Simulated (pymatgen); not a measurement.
# TiAl₂O₅ seen with X-rays and with neutrons

TiAl₂O₅ (space group Cmcm, No. 63); a = 3.592 Å, b = 9.343 Å and c = 9.666 Å (computed by DFT). Both patterns were computed from this one structure by kinematic theory, for Fe Kα radiation (1.9373 Å) and neutrons of 1.622 Å (nuclear scattering alone). The axis d doesn’t depend on the wavelength, so lines of the same planes stand at the same place.

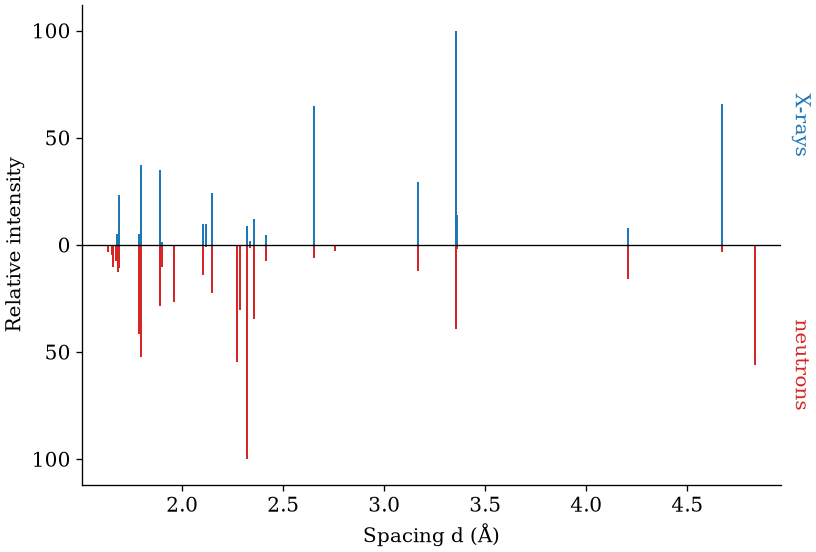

In the range that both cover, (110) (d = 3.353 Å) is the strongest line with X-rays and (113) (d = 2.323 Å) with neutrons. (113) goes from 9 % with X-rays to 100 % with neutrons. (020) goes from 66 % with X-rays to 3 % with neutrons. X-rays scatter from electrons, so Ti with 22 of them outweighs O with 8, and the atoms' scattering falls off towards small d. Neutrons scatter from nuclei, without such a fall-off, and with scattering lengths that have nothing to do with the number of electrons: −3.4 fm for Ti, 3.4 fm for Al and 5.8 fm for O. The negative sign of Ti means a phase opposite to that of the other nuclei. The X-ray pattern was computed with B factors of 0.3 to 0.4 Å², the neutron pattern with B factors of 1.2 to 1.5 Å². Both patterns are scaled to their strongest line in the range shown; lines under about 1 % are missing.

What the underlying runs cost (pymatgen, TiAl2O5), all on 1 thread of Arm Neoverse N1, shared host:

| run | wall time |
| --- | --- |
| X-ray powder pattern | 1.9 s |
| neutron powder pattern | 1.9 s |
